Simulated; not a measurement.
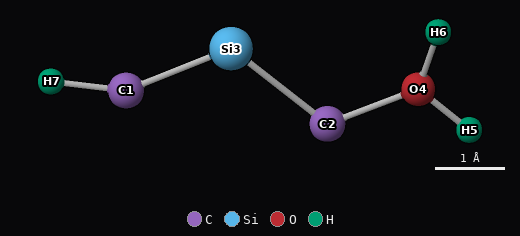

Figure 1. The starting structure (ball-and-stick view, seen at a tilt; atoms are numbered from 1 in the order of the input).

Geometry relaxation of C2H3OSi (charge +1) (part 1 of 2)

- system: C2H3OSi, charge +1
- method: RKS PBE0-D4/def2-TZVP

Figures and captions count atoms from 1; the log counts them from 0 in places.

Output:
```
Functional definition: PBE0
  name "PBE0"
  cite "Adamo & Barone, J. Chem. Phys. 110, 6158 (1999) doi:10.1063/1.478522"
  cite "Perdew, Burke & Ernzerhof, Phys. Rev. Lett. 77, 3865 (1996) doi:10.1103/PhysRevLett.77.3865"
  parent pbe
  parameter a = 0.25
  parameter kappa = 0.804
  parameter beta = 0.06672455060314922
  exchange = (1 - a)*pbe_x(kappa = kappa, mu = beta*pi^2/3) + a*exact_x
  correlation = pbe_c(beta = beta)
911 factors; their error is unknown
mean field evaluation 1: about -12008.6874 eV, gradient 8.5e1 eV
mean field evaluation 2: about -11973.2687 eV, gradient 1.2e2 eV
mean field evaluation 4: about -12022.2775 eV, gradient 2.8e1 eV
mean field evaluation 8: about -12024.6547 eV, gradient 7.5e-1 eV
mean field evaluation 16: about -12024.6934 eV, gradient 1.4e-3 eV
mean field -12024.69335696 eV, -441.8993302384 hartree, gradient 2.1e-5 eV, S^2 0.000000; 0 other end points of the search recorded, 0 dependent functions left out
the calculation of the forces begins
reference -12024.69338450 eV, -441.8993312504 hartree; 18, 18 occupied and 130, 130 virtual orbitals, 911 factors
relax step   1: F+E_penalty+E_count = -12024.78651661 eV  Δ(F+E_penalty+E_count) = +0.000e0 eV  max|allowed force component| = 7.157e-1 eV/Å  Δτ_max = 0.0000 Å  (35 SCF iters, accepted)
these checks for a lower state are left out or cut short: starts, cluster_reference, orbital_swaps, neighbouring_geometries, increment
911 factors; their error is unknown
mean field -12024.73108137 eV, -441.9007165849 hartree, gradient 2.0e-5 eV, S^2 0.000000; 0 other end points of the search recorded, 0 dependent functions left out
[... from here on the field's lines of each further geometry are left out, up to the last ...]
relax step   2: F+E_penalty+E_count = -12024.82488872 eV  Δ(F+E_penalty+E_count) = -3.837e-2 eV  max|allowed force component| = 2.874e-1 eV/Å  Δτ_max = 0.0496 Å  (39 SCF iters, accepted)
relax step   3: F+E_penalty+E_count = -12024.83213810 eV  Δ(F+E_penalty+E_count) = -7.249e-3 eV  max|allowed force component| = 7.783e-2 eV/Å  Δτ_max = 0.0318 Å  (38 SCF iters, accepted)
relax step   4: F+E_penalty+E_count = -12024.83302592 eV  Δ(F+E_penalty+E_count) = -8.878e-4 eV  max|allowed force component| = 4.597e-2 eV/Å  Δτ_max = 0.0085 Å  (40 SCF iters, accepted)
relax step   5: F+E_penalty+E_count = -12024.83331461 eV  Δ(F+E_penalty+E_count) = -2.887e-4 eV  max|allowed force component| = 3.762e-2 eV/Å  Δτ_max = 0.0109 Å  (40 SCF iters, accepted)
relax step   6: F+E_penalty+E_count = -12024.83356064 eV  Δ(F+E_penalty+E_count) = -2.460e-4 eV  max|allowed force component| = 3.370e-2 eV/Å  Δτ_max = 0.0074 Å  (40 SCF iters, accepted)
relax step   7: F+E_penalty+E_count = -12024.83362232 eV  Δ(F+E_penalty+E_count) = -6.168e-5 eV  max|allowed force component| = 2.596e-2 eV/Å  Δτ_max = 0.0048 Å  (41 SCF iters, accepted)
relax step   8: F+E_penalty+E_count = -12024.83379254 eV  Δ(F+E_penalty+E_count) = -1.702e-4 eV  max|allowed force component| = 2.253e-2 eV/Å  Δτ_max = 0.0122 Å  (41 SCF iters, accepted)
relax step   9: F+E_penalty+E_count = -12024.83395837 eV  Δ(F+E_penalty+E_count) = -1.658e-4 eV  max|allowed force component| = 2.459e-2 eV/Å  Δτ_max = 0.0177 Å  (41 SCF iters, accepted)
relax step  10: F+E_penalty+E_count = -12024.83881300 eV  Δ(F+E_penalty+E_count) = -4.855e-3 eV  max|allowed force component| = 2.291e-1 eV/Å  Δτ_max = 0.1956 Å  (46 SCF iters, accepted)
relax step  11: F+E_penalty+E_count = -12024.84492867 eV  Δ(F+E_penalty+E_count) = -6.116e-3 eV  max|allowed force component| = 4.681e-1 eV/Å  Δτ_max = 0.1914 Å  (45 SCF iters, accepted)
relax step  12: F+E_penalty+E_count = -12024.85408456 eV  Δ(F+E_penalty+E_count) = -9.156e-3 eV  max|allowed force component| = 7.460e-1 eV/Å  Δτ_max = 0.1986 Å  (43 SCF iters, accepted)
relax step  13: F+E_penalty+E_count = -12024.89272705 eV  Δ(F+E_penalty+E_count) = -3.864e-2 eV  max|allowed force component| = 8.389e-1 eV/Å  Δτ_max = 0.1999 Å  (37 SCF iters, accepted)
relax step  14: F+E_penalty+E_count = -12024.94661381 eV  Δ(F+E_penalty+E_count) = -5.389e-2 eV  max|allowed force component| = 3.421e-1 eV/Å  Δτ_max = 0.1954 Å  (44 SCF iters, accepted)
relax step  15: F+E_penalty+E_count = -12024.98352113 eV  Δ(F+E_penalty+E_count) = -3.691e-2 eV  max|allowed force component| = 5.544e-1 eV/Å  Δτ_max = 0.1977 Å  (44 SCF iters, accepted)
relax step  16: F+E_penalty+E_count = -12025.03762971 eV  Δ(F+E_penalty+E_count) = -5.411e-2 eV  max|allowed force component| = 8.411e-1 eV/Å  Δτ_max = 0.1944 Å  (44 SCF iters, accepted)
relax step  17: F+E_penalty+E_count = -12025.13065294 eV  Δ(F+E_penalty+E_count) = -9.302e-2 eV  max|allowed force component| = 1.075e0 eV/Å  Δτ_max = 0.1949 Å  (45 SCF iters, accepted)
relax step  18: F+E_penalty+E_count = -12025.28425452 eV  Δ(F+E_penalty+E_count) = -1.536e-1 eV  max|allowed force component| = 1.266e0 eV/Å  Δτ_max = 0.1954 Å  (44 SCF iters, accepted)
relax step  19: F+E_penalty+E_count = -12025.50585770 eV  Δ(F+E_penalty+E_count) = -2.216e-1 eV  max|allowed force component| = 1.589e0 eV/Å  Δτ_max = 0.1962 Å  (44 SCF iters, accepted)
relax step  20: F+E_penalty+E_count = -12025.94975526 eV  Δ(F+E_penalty+E_count) = -4.439e-1 eV  max|allowed force component| = 1.874e0 eV/Å  Δτ_max = 0.1951 Å  (42 SCF iters, accepted)
relax step  21: F+E_penalty+E_count = -12027.79204135 eV  Δ(F+E_penalty+E_count) = -1.842e0 eV  max|allowed force component| = 4.933e0 eV/Å  Δτ_max = 0.1925 Å  (46 SCF iters, accepted)
relax step  22: F+E_penalty+E_count = -12029.35110638 eV  Δ(F+E_penalty+E_count) = -1.559e0 eV  max|allowed force component| = 4.731e0 eV/Å  Δτ_max = 0.1947 Å  (37 SCF iters, accepted)
relax step  23: F+E_penalty+E_count = -12029.86060336 eV  Δ(F+E_penalty+E_count) = -5.095e-1 eV  max|allowed force component| = 2.061e0 eV/Å  Δτ_max = 0.1961 Å  (36 SCF iters, accepted)
relax step  24: F+E_penalty+E_count = -12030.10770273 eV  Δ(F+E_penalty+E_count) = -2.471e-1 eV  max|allowed force component| = 2.059e0 eV/Å  Δτ_max = 0.1949 Å  (37 SCF iters, accepted)
relax step  25: F+E_penalty+E_count = -12030.21193428 eV  Δ(F+E_penalty+E_count) = -1.042e-1 eV  max|allowed force component| = 1.062e0 eV/Å  Δτ_max = 0.1994 Å  (39 SCF iters, accepted)
relax step  26: F+E_penalty+E_count = -12030.31868479 eV  Δ(F+E_penalty+E_count) = -1.068e-1 eV  max|allowed force component| = 3.874e-1 eV/Å  Δτ_max = 0.0657 Å  (31 SCF iters, accepted)
relax step  27: F+E_penalty+E_count = -12030.36938078 eV  Δ(F+E_penalty+E_count) = -5.070e-2 eV  max|allowed force component| = 1.951e-1 eV/Å  Δτ_max = 0.1997 Å  (39 SCF iters, accepted)
relax step  28: F+E_penalty+E_count = -12030.38152857 eV  Δ(F+E_penalty+E_count) = -1.215e-2 eV  max|allowed force component| = 5.579e-1 eV/Å  Δτ_max = 0.1899 Å  (39 SCF iters, accepted)
relax step  29: F+E_penalty+E_count = -12030.39119837 eV  Δ(F+E_penalty+E_count) = -9.670e-3 eV  max|allowed force component| = 1.116e-1 eV/Å  Δτ_max = 0.0321 Å  (32 SCF iters, accepted)
relax step  30: F+E_penalty+E_count = -12030.39150646 eV  Δ(F+E_penalty+E_count) = -3.081e-4 eV  max|allowed force component| = 1.414e-1 eV/Å  Δτ_max = 0.0307 Å  (32 SCF iters, accepted)
relax step  31: F+E_penalty+E_count = -12030.39195451 eV  Δ(F+E_penalty+E_count) = -4.481e-4 eV  max|allowed force component| = 2.492e-2 eV/Å  Δτ_max = 0.0160 Å  (34 SCF iters, accepted)
relax step  32: F+E_penalty+E_count = -12030.39196956 eV  Δ(F+E_penalty+E_count) = -1.506e-5 eV  max|allowed force component| = 1.227e-2 eV/Å  Δτ_max = 0.0015 Å  (35 SCF iters, accepted)
the calculation of the forces begins
reference -12030.29197785 eV, -442.1050757613 hartree; 18, 18 occupied and 130, 130 virtual orbitals, 911 factors
relax step  33: F+E_penalty+E_count = -12030.39197393 eV  Δ(F+E_penalty+E_count) = -4.369e-6 eV  max|allowed force component| = 3.170e-3 eV/Å  Δτ_max = 0.0007 Å  (35 SCF iters, accepted)
```

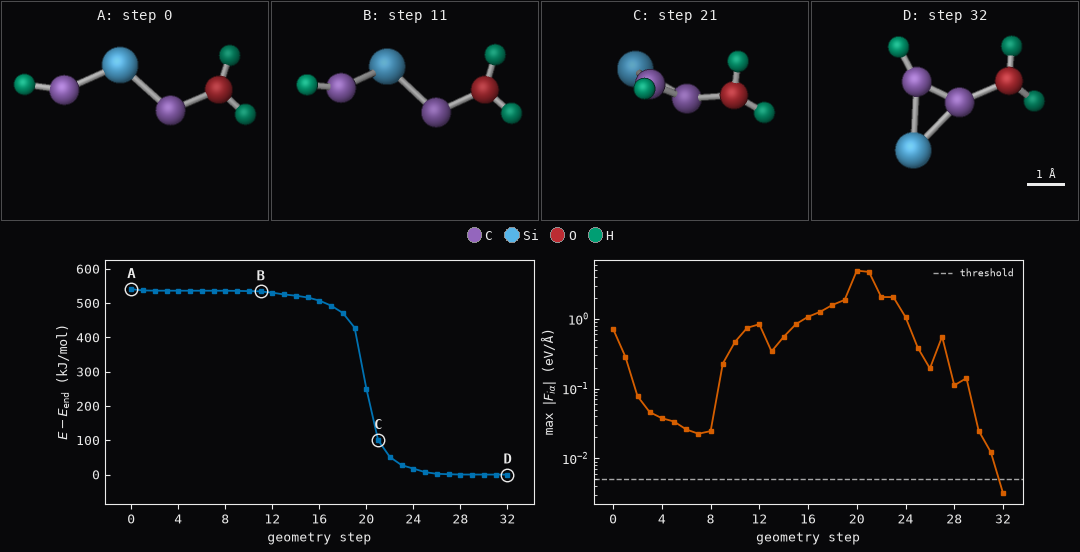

Figure 2. Frames of the relaxation (ball-and-stick view, seen at a tilt) above the curves, on which the letters mark them (the first geometry is step 0 here and step 1 in the log).

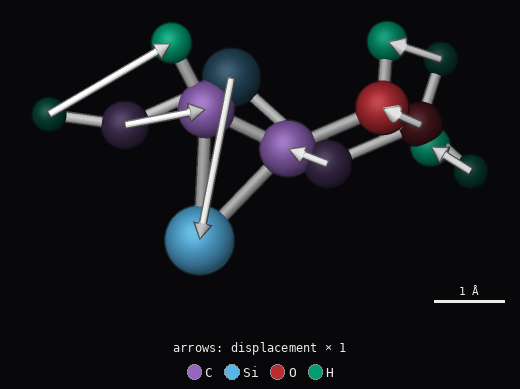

Figure 3. Start (faint) and end (solid) with the displacements as white arrows, at true length (ball-and-stick view, seen at a tilt). The two geometries are laid on each other by the best rigid fit. After 32 geometry steps the energy has fallen by 540.8 kJ/mol. Largest force component: 0.72 eV/Å at the start, 0.0032 eV/Å at the end. Si3 moves most after the best rigid fit: 2.37 Å. Largest moves by element: Si 2.37 Å, H 2.04 Å, C 1.20 Å, O 0.66 Å. Distances before and after: C1–C2 2.973 → 1.307 Å, C1–Si3 1.702 → 1.888 Å, C2–Si3 1.851 → 1.820 Å, O4–H6 1.001 → 0.977 Å. New bonds form: C1–C2 (2.97 → 1.31 Å). Among the angles that change: C1–Si3–C2 113.5° → 41.2°, Si3–C2–O4 114.4° → 157.3°, C2–O4–H6 131.9° → 116.8°. (Atoms are counted from 1 in the order of the input.)

```
911 factors; their error is unknown
mean field -12030.29195168 eV, -442.1050747996 hartree, gradient 1.4e-5 eV, S^2 0.000000; 1 other end points of the search recorded, 0 dependent functions left out
the calculation of the forces begins
reference -12030.29197785 eV, -442.1050757613 hartree; 18, 18 occupied and 130, 130 virtual orbitals, 911 factors
Total energy: -12030.39200010 eV, -442.1087515112 hartree
Atom 0 at     0.581811    -1.160782     0.191762 Å, force    -0.000787     0.001007    -0.000443 eV/Å
Atom 1 at    -0.313188    -0.266610    -0.134865 Å, force     0.002414    -0.000648     0.000309 eV/Å
Atom 2 at    -1.115446    -1.899209    -0.178151 Å, force     0.001292    -0.002046     0.000704 eV/Å
Atom 3 at    -0.186738     1.186512    -0.312144 Å, force    -0.001088     0.000782    -0.000221 eV/Å
Atom 4 at    -1.028097     1.676691    -0.276041 Å, force    -0.001253     0.000531    -0.000657 eV/Å
Atom 5 at     0.535837     1.627597     0.174816 Å, force     0.002592     0.000229     0.001038 eV/Å
Atom 6 at     1.619856    -1.291940     0.466789 Å, force    -0.003170     0.000145    -0.000729 eV/Å
Dipole moment:     0.176016     1.022412     0.166157 e Å
```

Trajectory as extended XYZ (Å, eV, eV/Å), 33 frames, from step=1 to step=33:
```
7
Properties=species:S:1:pos:R:3:forces:R:3 step=1 energy=-12024.78652
C     1.2268   -2.1592    0.0199   -0.2482   0.2568   0.3190
C    -0.0463    0.4425   -0.6510   -0.1279   0.0715   0.2742
Si    0.2959   -0.8646    0.6148    0.4058  -0.5072  -0.3619
O    -0.8424    1.5642   -0.1603   -0.2588   0.4025   0.0933
H    -1.0190    2.2565   -0.8448    0.1428  -0.5143   0.4714
H    -1.2396    1.7599    0.7372    0.3736  -0.2555  -0.7157
H     1.7187   -3.1271    0.2163   -0.2873   0.5461  -0.0802
7
Properties=species:S:1:pos:R:3:forces:R:3 step=2 energy=-12024.82489
C     1.2095   -2.1276    0.0185   -0.1684   0.1834   0.1948
C    -0.0402    0.4305   -0.6491   -0.0983   0.0764   0.1735
Si    0.2858   -0.8564    0.6301    0.2166  -0.2874  -0.1629
O    -0.8315    1.5458   -0.1614   -0.0709   0.1514  -0.0483
H    -1.0074    2.2315   -0.8366    0.0402  -0.1405   0.1249
H    -1.2202    1.7321    0.7266    0.1434  -0.1273  -0.2224
H     1.6980   -3.0838    0.2041   -0.0626   0.1440  -0.0597
7
Properties=species:S:1:pos:R:3:forces:R:3 step=3 energy=-12024.83214
C     1.1993   -2.1125    0.0204   -0.0165   0.0061   0.0579
C    -0.0414    0.4208   -0.6273   -0.0480   0.0594   0.0365
Si    0.2822   -0.8632    0.6533   -0.0128   0.0273  -0.0136
O    -0.8281    1.5417   -0.1645    0.0638  -0.0662  -0.0778
H    -0.9971    2.2178   -0.8442    0.0000   0.0228  -0.0403
H    -1.2158    1.7311    0.7146   -0.0061  -0.0317   0.0762
H     1.6949   -3.0635    0.1797    0.0196  -0.0176  -0.0389
7
Properties=species:S:1:pos:R:3:forces:R:3 step=4 energy=-12024.83303
C     1.1975   -2.1070    0.0250   -0.0117  -0.0260   0.0367
C    -0.0431    0.4199   -0.6279   -0.0117   0.0288   0.0067
Si    0.2770   -0.8607    0.6564   -0.0072   0.0106   0.0096
O    -0.8255    1.5386   -0.1663    0.0178  -0.0104  -0.0460
H    -0.9950    2.2161   -0.8452   -0.0042   0.0162  -0.0191
H    -1.2109    1.7243    0.7156   -0.0049  -0.0132   0.0415
H     1.6941   -3.0591    0.1746    0.0218  -0.0059  -0.0295
7
Properties=species:S:1:pos:R:3:forces:R:3 step=5 energy=-12024.83331
C     1.1878   -2.1079    0.0295    0.0376   0.0032   0.0255
C    -0.0405    0.4216   -0.6244    0.0050  -0.0275  -0.0373
Si    0.2758   -0.8574    0.6642   -0.0072  -0.0111   0.0122
O    -0.8239    1.5371   -0.1690   -0.0160   0.0317   0.0236
H    -0.9944    2.2146   -0.8487   -0.0003   0.0020   0.0068
H    -1.2091    1.7192    0.7151   -0.0008   0.0063  -0.0124
H     1.6985   -3.0549    0.1655   -0.0183  -0.0046  -0.0185
7
Properties=species:S:1:pos:R:3:forces:R:3 step=6 energy=-12024.83356
C     1.1933   -2.1051    0.0335   -0.0125  -0.0048   0.0041
C    -0.0455    0.4182   -0.6250    0.0250  -0.0152  -0.0314
Si    0.2702   -0.8609    0.6651    0.0025  -0.0068   0.0078
O    -0.8238    1.5380   -0.1695   -0.0197   0.0121   0.0337
H    -0.9926    2.2161   -0.8492   -0.0008  -0.0047   0.0066
H    -1.2071    1.7217    0.7153    0.0022   0.0084  -0.0182
H     1.6994   -3.0556    0.1620    0.0033   0.0110  -0.0026
7
Properties=species:S:1:pos:R:3:forces:R:3 step=7 energy=-12024.83362
C     1.1925   -2.1042    0.0334   -0.0159   0.0010   0.0099
C    -0.0461    0.4162   -0.6241    0.0251  -0.0233  -0.0231
Si    0.2669   -0.8630    0.6679    0.0038  -0.0037  -0.0035
O    -0.8232    1.5376   -0.1693   -0.0197   0.0179   0.0260
H    -0.9911    2.2148   -0.8499    0.0002  -0.0032   0.0025
H    -1.2064    1.7243    0.7147    0.0025   0.0019  -0.0082
H     1.7016   -3.0534    0.1595    0.0039   0.0093  -0.0035
7
Properties=species:S:1:pos:R:3:forces:R:3 step=8 energy=-12024.83379
C     1.1890   -2.1014    0.0350   -0.0110   0.0010   0.0132
C    -0.0479    0.4105   -0.6260    0.0109  -0.0189  -0.0011
Si    0.2564   -0.8672    0.6726    0.0035  -0.0029  -0.0117
O    -0.8214    1.5360   -0.1690   -0.0124   0.0225   0.0028
H    -0.9880    2.2129   -0.8501    0.0010   0.0004  -0.0042
H    -1.2019    1.7275    0.7149    0.0035  -0.0072   0.0058
H     1.7078   -3.0461    0.1549    0.0045   0.0052  -0.0048
7
Properties=species:S:1:pos:R:3:forces:R:3 step=9 energy=-12024.83396
C     1.1859   -2.0999    0.0367    0.0078  -0.0098  -0.0096
C    -0.0549    0.4039   -0.6278    0.0013  -0.0061  -0.0089
Si    0.2409   -0.8755    0.6710   -0.0246   0.0234   0.0131
O    -0.8191    1.5358   -0.1688   -0.0051   0.0166  -0.0013
H    -0.9841    2.2129   -0.8501    0.0015  -0.0008  -0.0018
H    -1.1930    1.7313    0.7169    0.0020  -0.0039   0.0079
H     1.7183   -3.0362    0.1542    0.0171  -0.0193   0.0005
7
Properties=species:S:1:pos:R:3:forces:R:3 step=10 energy=-12024.83881
C     1.1560   -2.0833    0.0562    0.2013  -0.1837  -0.0409
C    -0.1331    0.3316   -0.6510   -0.0993   0.1037   0.0288
Si    0.0679   -0.9662    0.6593   -0.0353  -0.0086   0.0160
O    -0.7948    1.5333   -0.1663    0.0344  -0.0579   0.0936
H    -0.9406    2.2138   -0.8490    0.0185  -0.0321   0.0154
H    -1.0973    1.7762    0.7385    0.0635  -0.0504  -0.1357
H     1.8359   -2.9332    0.1445   -0.1831   0.2291   0.0227
```

The PBE0-D4/def2-TZVP run behind this (7 atoms in its input) took 1.7 min of wall time on 2 threads of Arm Neoverse V1. Launch command: `dft run in.yaml --threads 2 --pin off --events-out ev --progress --plain --max-ram 4352MiB`. The host was shared, and the program was a development build.
